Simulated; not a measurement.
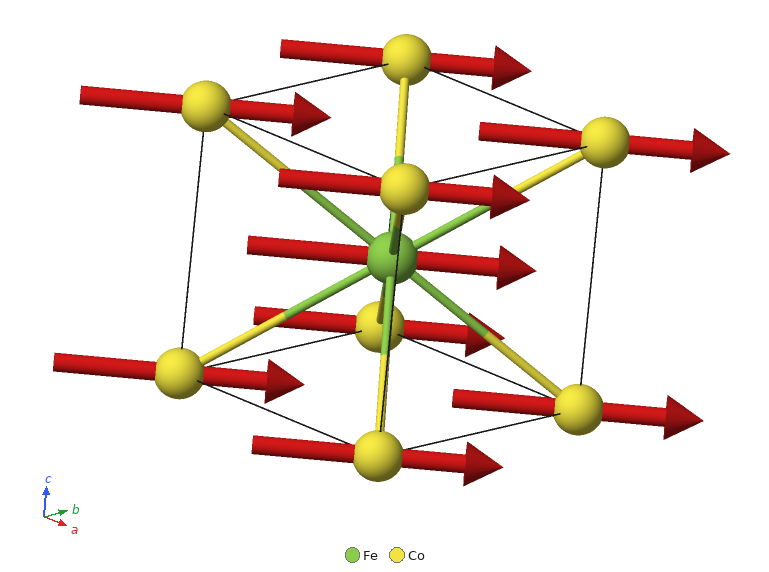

Ball-and-stick representation of a periodic structure, projected from a general direction. Lines trace the edges of the simulation cell. Arrows are the site magnetic moments above 0.25 μB; longer means larger, in their computed directions (spin part only); red points roughly along the largest moment (counted as +), blue roughly against it and purple across it.

This is the state reached for FeCo. Computational set-up: DFT LDA, spin-orbit coupling, plane waves, PAW, cutoff 420 eV, Brillouin-zone sampling on a 12×12×12 mesh, Gaussian smearing of 0.05 eV, spinor wavefunctions.

> What is the magnetic arrangement?

Ferromagnetic (within this cell). Site moments: 1 Fe +2.7 μB and 1 Co +1.8 μB. The net spin moment of the whole cell is 4.5 μB.

Starting structure: a structure as deposited in the Crystallography Open Database. Earlier steps of the study may have refined or changed the cell and positions. It went into a calculation with the program.

At this level of theory the cell isn't at rest (stretched, at -19 GPa), so its distances can differ from those at equilibrium, the more so the softer the solid, and its magnetic state may change on relaxation.

Time and hardware: the LDA single point with spin-orbit coupling behind this (2 atoms in its input) took 18 s of wall time on 4 threads of Intel Xeon Platinum 8488C (Sapphire Rapids), with a peak memory of 0.93 GiB. The host was shared with other jobs. The program was a development build.
